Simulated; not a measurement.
# SmBAs2: one candidate of a structure search

The task: take a trial cell of SmBAs2 to zero force and stress.

Computed with an electronic-structure code (DFT PBE, scalar-relativistic, plane waves, PAW; 4f electrons in the core of a trivalent norm-conserving potential, unless a step's input says otherwise).

## Step 1: The structure to begin with

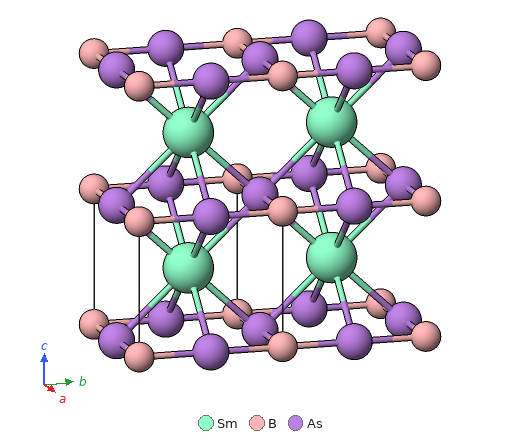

The starting structure, seen slightly off an axis (samarium green, boron pink, arsenic purple). 1×2×2 cells are drawn. Atoms on the faces are drawn again on the opposite ones.

Structure file:

```
CELL_PARAMETERS angstrom
4.29468 0.00000 0.00000
0.00000 4.29468 0.00000
0.00000 0.00000 3.97434
ATOMIC_POSITIONS crystal
Sm 0.50000 0.50000 0.50000
B 0.00000 0.00000 0.00000
As 0.50000 0.00000 0.00000
As 0.00000 0.50000 0.00000
```

Recipe of the guess: species swapped into a database cell of CaH2Pd (P4/mmm, No. 123), with Sm on the Ca sites, As on the H sites and B on the Pd sites. Its size is a rough estimate.

## Step 2: A first look at the guess

The input, input.yaml:

```yaml
crystal:
  lattice:
    - [4.29467558, 0.0, 0.0]
    - [0.0, 4.29467558, 0.0]
    - [0.0, 0.0, 3.97434498]
  atoms:
    - { symbol: Sm, position: [0.5, 0.5, 0.5] }
    - { symbol: B, position: [0.0, 0.0, 0.0] }
    - { symbol: As, position: [0.5, 0.0, 0.0] }
    - { symbol: As, position: [0.0, 0.5, 0.0] }
basis:
  ecutwfc: 690
kpoints:
  mp_grid: { grid: [4, 4, 4] }
hamiltonian:
  xc: pbe
  pseudopotentials:
    kind: paw
    paw: { Sm: "pseudopotentials/pbe/nc/lanthanide_3plus/Sm.nc.paw" }
scf:
  occupations: { method: gaussian, width: 0.1 }
  lower_state_search: "off"
output:
  forces: true
  stress: true
  eigenvalues: true
```

Started as:

```console
$ dft run input.yaml --threads 1 --pin off --max-ram 2560MiB --backend cpu --events-out ev --progress --plain --runs-dir out
```

Log, shortened:

```text
[...]
SCF converged after 8 iterations
Free energy (F): -10958.129462 eV
[...]
E sigma→0 (E₀):  -10958.119947 eV
Entropy (-TS):   -0.019030 eV (-4.758 meV/atom)
Fermi energy:    12.261869 eV
[...]
--- Forces (eV/Å), atoms counted from 1 ---
  atom   1  Sm    -0.00000000    -0.00000000     0.00000000
  atom   2  B     -0.00000000     0.00000000     0.00000000
  atom   3  As     0.00000000     0.00000000     0.00000000
  atom   4  As     0.00000000    -0.00000000     0.00000000
[...]
--- Stress (GPa, compression-positive) ---
       13.058940       0.000000       0.000000
        0.000000      13.058940       0.000000
        0.000000       0.000000       9.867978
  P = ⅓ Tr σ = 11.9953 GPa (119.953 kbar)
--- Band table (eV; the first three rows and the last of 18) ---
  k-point 0: bands = ["-28.6910", "-23.2141", "-23.2086", "-23.1908", "-23.1587", "-23.1256", "-23.1256", "-23.1165", "-23.1165", "-23.1036", "-23.0849", "-8.1974", "-8.1974", "-8.1132", "-1.7065", "2.9414", "6.5454", "6.5454", "9.2757", "9.4608", "12.0171", "13.0796", "13.1259", [...]
[...]
```

Wall time 4.8 s (1 thread of Arm Neoverse V1, shared host); peak memory 0.36 GiB.

The probe gives pressure 12.0 GPa, largest force 0.00 eV/Å, gap on this mesh none (metal). A guess like this is first relaxed loosely on the coarse mesh.

## Step 3: Rough relaxation on the coarse mesh

Changes to input.yaml since step 2:

```diff
@@ -26 +26,6 @@
   eigenvalues: true
+relax:
+  adjacent_minimum: "off"
+  f_tol: 0.04
+  max_steps: 70
+  cell: { stress_tol: 0.4 }
```

Started as:

```console
$ dft run input.yaml --threads 1 --pin off --max-ram 2560MiB --backend cpu --events-out ev --progress --plain --runs-dir out
```

Log:

```text
Warning: RAYON_NUM_THREADS=1 ignored (pool sized by the plan → 1); use --threads N
Sm: read from a norm-conserving record beside PAW files; such a site has no one-centre terms, and under a hybrid no exact exchange with its core (scaled_semilocal), whatever hamiltonian.pseudopotentials.frozen_core_exchange says
Engine: dft, aarch64-unknown-linux-gnu
Pseudopotentials: kind: paw
Pseudopotential: Sm, nc, valence charge 11, recommended cutoff 680.284656 eV (normal), <dir>
Pseudopotential: B, paw, valence charge 3, recommended cutoff 420 eV (normal), B.paw
Pseudopotential: As, paw, valence charge 15, recommended cutoff 420 eV (normal), As.paw
Functional definition: PBE
  parameter kappa = 0.804
  parameter beta = 0.06672455060314922
  exchange = pbe_x(kappa = kappa, mu = beta*pi^2/3)
  correlation = pbe_c(beta = beta)
Crystal: 4 atoms, lattice volume = 73.304 Å³
Basis set: ecut = 690 eV, 3037 PW (Γ), exchange–correlation on 80×80×72 points (8 copies of the dense FFT grid, shifted against one another)
Bands: 27, of which v1, the nominal top of the filled ones, is band 22 counted from 1 (21 counted from 0)
Symmetry: 16 space group operations
Space group: P4/mmm (ITA 123), of the structure as read, at distance tolerance 4.2e-5 Å
k-points: 18 of 64
Non-local potential: Sm, projectors of the file, l = 0: 2, l = 1: 2, l = 2: 2, l = 3: 1
Non-local potential: B, projectors of the file, l = 0: 2, l = 1: 2, l = 2: 1
Non-local potential: As, projectors of the file, l = 0: 2, l = 1: 2, l = 2: 3, l = 3: 1
PAW form: soft (Blöchl's): semilocal exchange-correlation on the pseudo side does not see the compensation charge
PAW one-centre angular grid: B, 110 points (default); XC on 64 Gauss nodes
PAW one-centre angular grid: As, 590 points (default); XC on 64 Gauss nodes
Initial density: superposition of atomic densities (chi_scale 0.1, normalization cell, long waves kept (reshape's long-wave potential 0.00 eV rms))
Initial wavefunctions: pseudopotential atomic-orbital guess
Functional: x = pbe(κ = 0.804, μ = 0.2195149727645171), c = pbe(β = 0.06672455060314922)
SCF iter   1: F=—  HF=-10958.785463 eV  |F-HF|=—  |Δ(HF+E_count)|=         —  Δρ=3.98e-2  dr2=1.98e0  ethr=3.10e-3  ⟨swp⟩=6.2  Hψ=2033  notcnv=0
preconditioner: auto → Resta (q_TF=auto, 2.506 Å⁻¹)  ε∞=6.2  [insulator: Δε(μ)=0.146 eV  Ē_g=7.574 eV  σ=0.100 eV  W_gap=0.68  n_scr=18 (ndim 8)  ℏωp=17.3 eV  f_vac=0.000  D(μ)=1.99/eV (n_scr^D=18)  ε∞_Penn≈6.2]
SCF iter   2: F=—  HF=-10958.279208 eV  |F-HF|=—  |Δ(HF+E_count)|=   5.06e-1  Δρ=2.02e-2  dr2=4.46e-1  ethr=3.10e-3  ⟨swp⟩=2.9  Hψ=767  notcnv=0  defer=16
SCF iter   3: F=—  HF=-10958.137864 eV  |F-HF|=—  |Δ(HF+E_count)|=   1.41e-1  Δρ=5.29e-3  dr2=2.69e-2  ethr=1.01e-3  ⟨swp⟩=3.8  Hψ=996  notcnv=0  defer=16
SCF iter   4: F=—  HF=-10958.129239 eV  |F-HF|=—  |Δ(HF+E_count)|=   8.62e-3  Δρ=1.92e-3  dr2=5.26e-3  ethr=6.11e-5  ⟨swp⟩=2.0  Hψ=913  notcnv=0  defer=16
SCF iter   5: F=—  HF=-10958.129289 eV  |F-HF|=—  |Δ(HF+E_count)|=   4.93e-5  Δρ=7.38e-4  dr2=6.40e-4  ethr=1.20e-5  ⟨swp⟩=2.2  Hψ=667  notcnv=0  defer=16
SCF iter   6: F=—  HF=-10958.129428 eV  |F-HF|=—  |Δ(HF+E_count)|=   1.39e-4  Δρ=2.93e-4  dr2=9.32e-5  ethr=1.45e-6  ⟨swp⟩=2.0  Hψ=619  notcnv=0  defer=16
SCF iter   7: F=—  HF=-10958.129460 eV  |F-HF|=—  |Δ(HF+E_count)|=   3.14e-5  Δρ=5.21e-5  dr2=2.59e-6  ethr=2.12e-7  ⟨swp⟩=2.2  Hψ=662  notcnv=0  defer=14
SCF iter   8: F=-10958.129462 eV  HF=-10958.129462 eV  |F-HF|=5.23e-8  |Δ(HF+E_count)|=   2.49e-6  Δρ=1.06e-5  dr2=7.62e-8  ethr=2.27e-10  ⟨swp⟩=8.8  Hψ=2816  notcnv=0
SCF 1 converged in 8 iterations: F = -10958.129462 eV  dr2 = 7.62e-8
relax step   1: F+E_penalty+E_count = -10958.12946209 eV  Δ(F+E_penalty+E_count) = +0.000e0 eV  max|allowed force component| = 3.609e-29 eV/Å  Δτ_max = 0.0000 Å  P = +11.995 GPa  Ω = 73.304 Å³  (8 SCF iters, dr2 threshold 1.00e-7 eV, accepted)
Crystal: 4 atoms, lattice volume = 81.669 Å³
Basis set: ecut = 690 eV, 3333 PW (Γ), exchange–correlation on 80×80×72 points (8 copies of the dense FFT grid, shifted against one another)
Initial density: handed on by an earlier stage of this run
Initial wavefunctions: those handed on with the density
iter 1 solved again at ethr=1.34e-4 eV; its pass at ethr=3.10e-3 eV (dr2=5.91e-2 eV) is discarded
SCF iter   1: F=—  HF=-10958.455248 eV  |F-HF|=—  |Δ(HF+E_count)|=         —  Δρ=5.08e-3  dr2=5.90e-2  ethr=1.34e-4  ⟨swp⟩=1.9  Hψ=2794  notcnv=0
preconditioner: auto → LDOS  [metal: Δε(μ)=0.113 eV  Ē_g=7.579 eV  σ=0.100 eV  W_gap=0.50  n_scr=18 (ndim 8)  ℏωp=16.4 eV  f_vac=0.015  D(μ)=2.33/eV (n_scr^D=18)  β→1.0]
SCF iter   2: F=—  HF=-10958.439373 eV  |F-HF|=—  |Δ(HF+E_count)|=   1.59e-2  Δρ=1.94e-3  dr2=4.30e-3  ethr=1.34e-4  ⟨swp⟩=2.1  Hψ=714  notcnv=0
SCF iter   3: F=—  HF=-10958.438662 eV  |F-HF|=—  |Δ(HF+E_count)|=   7.11e-4  Δρ=6.67e-4  dr2=8.44e-4  ethr=9.76e-6  ⟨swp⟩=2.6  Hψ=815  notcnv=0
SCF iter   4: F=—  HF=-10958.438565 eV  |F-HF|=—  |Δ(HF+E_count)|=   9.65e-5  Δρ=2.38e-4  dr2=7.47e-5  ethr=1.92e-6  ⟨swp⟩=2.3  Hψ=869  notcnv=0
SCF iter   5: F=—  HF=-10958.438431 eV  |F-HF|=—  |Δ(HF+E_count)|=   1.34e-4  Δρ=8.62e-5  dr2=7.17e-6  ethr=1.70e-7  ⟨swp⟩=2.6  Hψ=872  notcnv=0
SCF iter   6: F=-10958.438436 eV  HF=-10958.438436 eV  |F-HF|=3.42e-7  |Δ(HF+E_count)|=   4.78e-6  Δρ=1.90e-5  dr2=3.51e-7  ethr=9.09e-10  ⟨swp⟩=5.3  Hψ=2387  notcnv=0
SCF 2 converged in 6 iterations: F = -10958.438436 eV  dr2 = 3.51e-7
relax step   2: F+E_penalty+E_count = -10958.43843584 eV  Δ(F+E_penalty+E_count) = -3.090e-1 eV  max|allowed force component| = 1.367e-28 eV/Å  Δτ_max = 0.0000 Å  P = +1.515 GPa  Ω = 81.669 Å³  energy of the carried Pulay correction = -1.294e-4 eV  (6 SCF iters, dr2 threshold 4.00e-7 eV, accepted)
Crystal: 4 atoms, lattice volume = 82.819 Å³
Basis set: ecut = 690 eV, 3381 PW (Γ), exchange–correlation on 80×80×72 points (8 copies of the dense FFT grid, shifted against one another)
iter 1 solved again at ethr=2.91e-5 eV; its pass at ethr=3.10e-3 eV (dr2=1.28e-2 eV) is discarded
SCF iter   1: F=—  HF=-10958.470289 eV  |F-HF|=—  |Δ(HF+E_count)|=         —  Δρ=2.74e-3  dr2=1.29e-2  ethr=2.91e-5  ⟨swp⟩=1.9  Hψ=2976  notcnv=0
preconditioner: auto → Resta (q_TF=auto, 2.455 Å⁻¹)  ε∞=5.9  [insulator: Δε(μ)=0.163 eV  Ē_g=7.405 eV  σ=0.100 eV  W_gap=0.70  n_scr=18 (ndim 8)  ℏωp=16.3 eV  f_vac=0.007  D(μ)=1.09/eV (n_scr^D=6)  ε∞_Penn≈5.9]
SCF iter   2: F=—  HF=-10958.467328 eV  |F-HF|=—  |Δ(HF+E_count)|=   2.96e-3  Δρ=1.10e-3  dr2=1.41e-3  ethr=2.91e-5  ⟨swp⟩=2.0  Hψ=576  notcnv=0
SCF iter   3: F=—  HF=-10958.467032 eV  |F-HF|=—  |Δ(HF+E_count)|=   2.96e-4  Δρ=3.74e-4  dr2=1.03e-4  ethr=3.21e-6  ⟨swp⟩=2.1  Hψ=618  notcnv=0
SCF iter   4: F=—  HF=-10958.467025 eV  |F-HF|=—  |Δ(HF+E_count)|=   6.98e-6  Δρ=7.23e-5  dr2=5.20e-6  ethr=2.34e-7  ⟨swp⟩=2.0  Hψ=795  notcnv=0
SCF iter   5: F=—  HF=-10958.467021 eV  |F-HF|=—  |Δ(HF+E_count)|=   3.75e-6  Δρ=3.30e-5  dr2=9.71e-7  ethr=9.09e-10  ⟨swp⟩=7.8  Hψ=2474  notcnv=0
SCF iter   6: F=-10958.467021 eV  HF=-10958.467021 eV  |F-HF|=1.18e-8  |Δ(HF+E_count)|=   5.18e-7  Δρ=6.57e-6  dr2=4.79e-8  ethr=9.09e-10  ⟨swp⟩=5.5  Hψ=1887  notcnv=0
SCF 3 converged in 6 iterations: F = -10958.467021 eV  dr2 = 4.79e-8
relax step   3: F+E_penalty+E_count = -10958.46702141 eV  Δ(F+E_penalty+E_count) = -2.859e-2 eV  max|allowed force component| = 1.617e-29 eV/Å  Δτ_max = 0.0000 Å  P = +0.121 GPa  Ω = 82.819 Å³  energy of the carried Pulay correction = -1.488e-4 eV  (6 SCF iters, dr2 threshold 4.00e-7 eV, accepted)
Initial wavefunctions: pseudopotential atomic-orbital guess (no wavefunctions were taken with the density)
iter 1 solved again at ethr=8.18e-9 eV; its pass at ethr=3.10e-3 eV (dr2=3.60e-6 eV) is discarded
SCF iter   1: F=—  HF=-10958.467728 eV  |F-HF|=—  |Δ(HF+E_count)|=         —  Δρ=8.96e-5  dr2=4.45e-7  ethr=8.18e-9  ⟨swp⟩=4.7  Hψ=3794  notcnv=0
preconditioner: auto → Resta (q_TF=auto, 2.455 Å⁻¹)  ε∞=5.9  [insulator: Δε(μ)=0.193 eV  Ē_g=7.398 eV  σ=0.100 eV  W_gap=0.75  n_scr=18 (ndim 8)  ℏωp=16.3 eV  f_vac=0.006  D(μ)=1.03/eV (n_scr^D=4)  ε∞_Penn≈5.9]
SCF iter   2: F=—  HF=-10958.467728 eV  |F-HF|=—  |Δ(HF+E_count)|=   3.41e-8  Δρ=4.67e-5  dr2=1.28e-7  ethr=1.01e-9  ⟨swp⟩=2.0  Hψ=756  notcnv=0
SCF iter   3: F=-10958.467730 eV  HF=-10958.467730 eV  |F-HF|=1.53e-10  |Δ(HF+E_count)|=   2.28e-6  Δρ=1.56e-6  dr2=2.28e-9  ethr=5.82e-12  ⟨swp⟩=5.8  Hψ=2668  notcnv=0
SCF 4 converged in 3 iterations: F = -10958.467730 eV  dr2 = 2.28e-9
relax step   4: F+E_penalty+E_count = -10958.46772988 eV  Δ(F+E_penalty+E_count) = -7.085e-4 eV  max|allowed force component| = 4.142e-30 eV/Å  Δτ_max = 0.0000 Å  P = +0.146 GPa  Ω = 82.819 Å³  stress off target by 1.70e-1 GPa  SCF on the basis re-selected at this cell (its energy is not comparable with the rows above)  (3 SCF iters)
basis re-selected at this cell: Δ(F+E_penalty+E_count) = -7.085e-4 eV, ΔP = +0.025 GPa vs the last step (what re-selecting the basis moved, of the pressure what is left beyond the Pulay correction that the steps carried, after the strain that the cell walked since its last selection, with what the two solves' SCF thresholds leave and, on support functions, any second-order correction that the steps lacked; it is no measure of the basis error at this ecutwfc). This SCF's stress stands 1.70e-1 GPa from its target on what of the cell is left free (relax.cell.stress_tol is 4.00e-1 GPa) and its largest allowed force component is 4.14e-30 eV/Å (relax.f_tol is 4.00e-2 eV/Å): within both
SCF converged after 3 iterations
Free energy (F): -10958.467730 eV
Harris-Foulkes:  -10958.467730 eV  (|F-HF|=1.53e-10)
Internal energy: -10958.462570 eV  (E = F + TS)
E sigma→0 (E₀):  -10958.465150 eV
Entropy (-TS):   -0.005160 eV (-1.290 meV/atom)
Fermi energy:    10.523130 eV
--- Per-component energies (eV) ---
  E_band       = -533.576814
  E_kinetic    = 506.873985
  E_local      = -4214.191064  (includes V_loc(G=0)·N_el)
  E_nonlocal   = -1293.848156
  E_hartree    = 2194.434473
  E_xc         = -461.481072
  E_vxc        = -382.603691  (∫ρ·V_xc dr)
  E_paw        = -3748.900348  (= ΣΔE_a)
  E_vpaw       = 461.321763  (= ΣTr[D̂ρ^β])
  E_aug_tail   = -0.000006  (compensation charges beyond the density's cutoff)
  E_ewald      = -3941.350381
  E_smearing   = -0.005160  (= −TS)
  E_closure    = 0.000000  (closes the sum)
  Σ components = -10958.467730   (vs F -10958.467730, Δ=0.00e0)
--- Forces (eV/Å), atoms counted from 1 ---
  atom   1  Sm     0.00000000     0.00000000     0.00000000
  atom   2  B      0.00000000     0.00000000     0.00000000
  atom   3  As    -0.00000000    -0.00000000     0.00000000
  atom   4  As     0.00000000     0.00000000     0.00000000
  max |Σ_I F_I| component: 7.89e-31 eV/Å
--- Stress (GPa, compression-positive) ---
        0.169562       0.000000       0.000000
        0.000000       0.169562       0.000000
        0.000000       0.000000       0.099230
  P = ⅓ Tr σ = 0.1461 GPa (1.461 kbar)
--- Band table (eV; the first three rows and the last of 18) ---
  k-point 0: bands = ["-30.8300", "-24.8991", "-24.8938", "-24.8856", "-24.8639", "-24.8253", "-24.8253", "-24.8121", "-24.8121", "-24.7967", "-24.7856", "-10.2661", "-10.2661", "-10.1395", "-2.6170", "1.2096", "5.4213", "5.4213", "7.4811", "8.0518", "10.3781", "11.1228", "11.1228", "11.1749", "12.3906", "12.3906", "12.6044"]
  k-point 1: bands = ["-30.8261", "-24.8996", "-24.8938", "-24.8855", "-24.8639", "-24.8254", "-24.8254", "-24.8124", "-24.8124", "-24.7963", "-24.7852", "-10.2675", "-10.2494", "-10.2494", "-2.2846", "1.4238", "5.2658", "5.2658", "6.3158", "7.8831", "8.9180", "10.1261", "10.1261", "12.0057", "12.9163", "13.7807", "14.4183"]
  k-point 2: bands = ["-30.8222", "-24.9001", "-24.8937", "-24.8855", "-24.8639", "-24.8255", "-24.8255", "-24.8127", "-24.8127", "-24.7958", "-24.7847", "-10.3893", "-10.2325", "-10.2325", "-1.9220", "1.6749", "5.1002", "5.1002", "5.2082", "7.7300", "8.3220", "9.7743", "9.7743", "13.1177", "13.3360", "13.9352", "15.6755"]
  k-point 17: bands = ["-30.8195", "-24.8931", "-24.8931", "-24.8794", "-24.8794", "-24.8283", "-24.8218", "-24.8138", "-24.8097", "-24.7893", "-24.7893", "-10.3180", "-10.3055", "-10.3055", "-0.5267", "-0.5267", "2.0666", "6.6580", "8.3615", "8.3615", "8.4968", "12.7516", "12.7516", "13.0026", "13.3173", "13.4834", "13.6214"]
--- Relaxed structure (3 steps of the walk, 3 accepted, 1 SCFs on fresh bases) ---
  F+E_penalty+E_count = -10958.46772988 eV   max|allowed force component| = 4.142e-30 eV/Å   (the final SCF, on the basis selected at the relaxed cell)
  cell:  # Å, volume = 82.8193 Å³
    - [4.494008379317518, 0.0, 0.0]
    - [0.0, 4.494008379317518, 0.0]
    - [0.0, 0.0, 4.100755537062061]
  atoms:
    - { symbol: Sm, position: [0.5, 0.5, 0.49999999999999994] }
    - { symbol: B, position: [-5.430400384355501e-36, 1.5327743020358268e-36, 0.0] }
    - { symbol: As, position: [0.5, -2.846580846637964e-36, 0.0] }
    - { symbol: As, position: [2.329816939094457e-35, 0.5, 0.0] }
```

It took 21 s on 1 thread of Arm Neoverse V1, shared host; peak memory 0.39 GiB.

Relaxation path:

```csv
step,energy from step 1 (eV/cell),largest force component (eV/Å),pressure (GPa),volume (Å³)
1,0.0000,0.0000,12.00,73.30
2,-0.3090,0.0000,1.52,81.67
3,-0.3376,0.0000,0.12,82.82
4,-0.3383,0.0000,0.15,82.82
```

Step 1 is the start. Step 4 repeats the geometry before it on a plane-wave basis chosen anew for that cell, so its energy need not be comparable with the rows above.

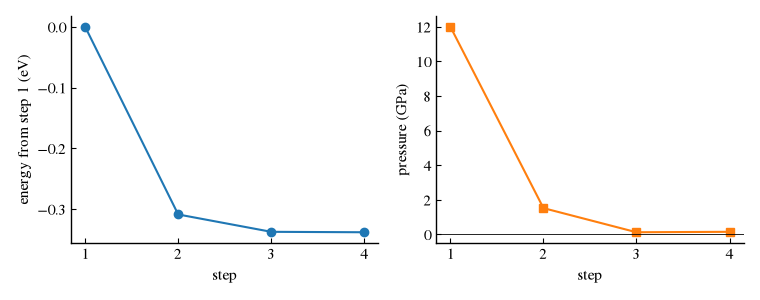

Energy and pressure along the relaxation.

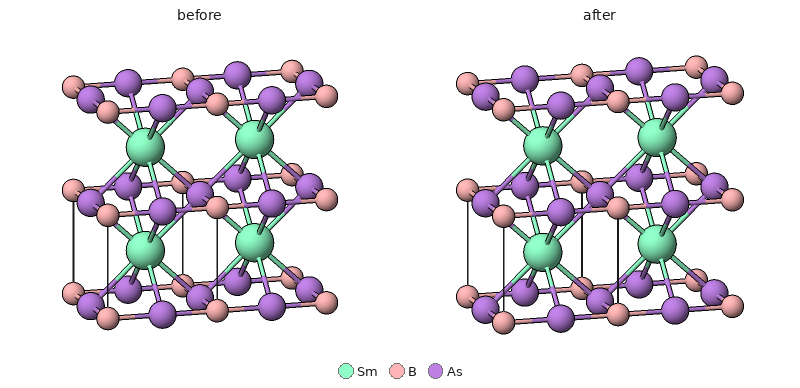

The structure before (left) and after (right) the relaxation, drawn at the same scale.

|  | before | after | change |
| --- | --- | --- | --- |
| a (Å) | 4.295 | 4.494 | +4.6 % |
| b (Å) | 4.295 | 4.494 | +4.6 % |
| c (Å) | 3.974 | 4.101 | +3.2 % |
| volume (Å³/atom) | 18.33 | 20.70 | +13.0 % |
| shortest distance (Å) | 2.147 | 2.247 | +4.6 % |
| space group (0.01 Å) | P4/mmm | P4/mmm | same |

Forces and stress were held to the start's 16 operations: a distortion of lower symmetry was not tested.

## Step 4: Relaxation on the finer mesh

The end of the coarse run is made exact in the group found at a tolerance of 0.06 Å and reduced to its primitive cell.

The input, input.yaml:

```yaml
crystal:
  lattice:
    - [4.4940083793, 0.0, 0.0]
    - [0.0, 4.4940083793, 0.0]
    - [0.0, 0.0, 4.1007555371]
  atoms:
    - { symbol: Sm, position: [0.5, 0.5, 0.5] }
    - { symbol: B, position: [0.0, 0.0, 0.0] }
    - { symbol: As, position: [0.5, 0.0, 0.0] }
    - { symbol: As, position: [0.0, 0.5, 0.0] }
basis:
  ecutwfc: 690
kpoints:
  mp_grid: { grid: [10, 10, 12] }
hamiltonian:
  xc: pbe
  pseudopotentials:
    kind: paw
    paw: { Sm: "pseudopotentials/pbe/nc/lanthanide_3plus/Sm.nc.paw" }
scf:
  occupations: { method: gaussian, width: 0.1 }
output:
  forces: true
  stress: true
  eigenvalues: true
relax:
  adjacent_minimum: "off"
  f_tol: 0.01
  max_steps: 80
  cell: { stress_tol: 0.05 }
```

Started as:

```console
$ dft run input.yaml --threads 1 --pin off --max-ram 2560MiB --backend cpu --events-out ev --progress --plain --runs-dir out
```

Log, shortened:

```text
Warning: RAYON_NUM_THREADS=1 ignored (pool sized by the plan → 1); use --threads N
Sm: read from a norm-conserving record beside PAW files; such a site has no one-centre terms, and under a hybrid no exact exchange with its core (scaled_semilocal), whatever hamiltonian.pseudopotentials.frozen_core_exchange says
[...]
[... 5 set-up lines as earlier in the session ...]
[...]
Crystal: 4 atoms, lattice volume = 82.819 Å³
Basis set: ecut = 690 eV, 3381 PW (Γ), exchange–correlation on 80×80×72 points (8 copies of the dense FFT grid, shifted against one another)
[...]
  atom   4  As     0.00000000    -0.00000000     0.00000000
[...]
--- Stress (GPa, compression-positive) ---
        0.029769       0.000000       0.000000
        0.000000       0.029769       0.000000
        0.000000       0.000000       0.018630
  P = ⅓ Tr σ = 0.0261 GPa (0.261 kbar)
--- Band table (eV; the first three rows and the last of 147) ---
[... band rows left out ...]
[...]
--- Relaxed structure (2 steps of the walk, 2 accepted, 1 SCFs on fresh bases) ---
  F+E_penalty+E_count = -10958.44770947 eV   max|allowed force component| = 1.164e-29 eV/Å   (the final SCF, on the basis selected at the relaxed cell)
  cell:  # Å, volume = 83.0859 Å³
    - [4.505192560193867, -1.985624631577574e-34, 0.0]
    - [-1.985624631577574e-34, 4.505192560193867, 0.0]
    - [0.0, 0.0, 4.093556935977019]
  atoms:
    - { symbol: Sm, position: [0.5, 0.5, 0.4999999999999999] }
    - { symbol: B, position: [2.364585918526634e-36, -2.0663969863230538e-37, 0.0] }
    - { symbol: As, position: [0.5, -4.969815536726139e-38, 0.0] }
    - { symbol: As, position: [-2.0716283710985563e-36, 0.5, 0.0] }
```

Wall time 2 min (1 thread of Arm Neoverse V1, shared host); peak memory 0.74 GiB.

Step by step:

```
step  E - E(step 1) (eV/cell)  largest force component (eV/Å)  pressure (GPa)  volume (Å³)
   1                   0.0000                          0.0000            0.30        82.82
   2                  -0.0007                          0.0000            0.03        83.09
   3                  -0.0007                          0.0000            0.03        83.09
```

Step 1 is the start. Step 3 repeats the geometry before it on a plane-wave basis chosen anew for that cell, so its energy need not be comparable with the rows above.

|  | before | after | change |
| --- | --- | --- | --- |
| a (Å) | 4.494 | 4.505 | +0.2 % |
| b (Å) | 4.494 | 4.505 | +0.2 % |
| c (Å) | 4.101 | 4.094 | -0.2 % |
| volume (Å³/atom) | 20.70 | 20.77 | +0.3 % |
| shortest distance (Å) | 2.247 | 2.253 | +0.2 % |
| space group (0.01 Å) | P4/mmm | P4/mmm | same |

The run keeps the 16 symmetry operations of the start, so it could not have lowered the symmetry.

(Continued in part 2 of 2.)
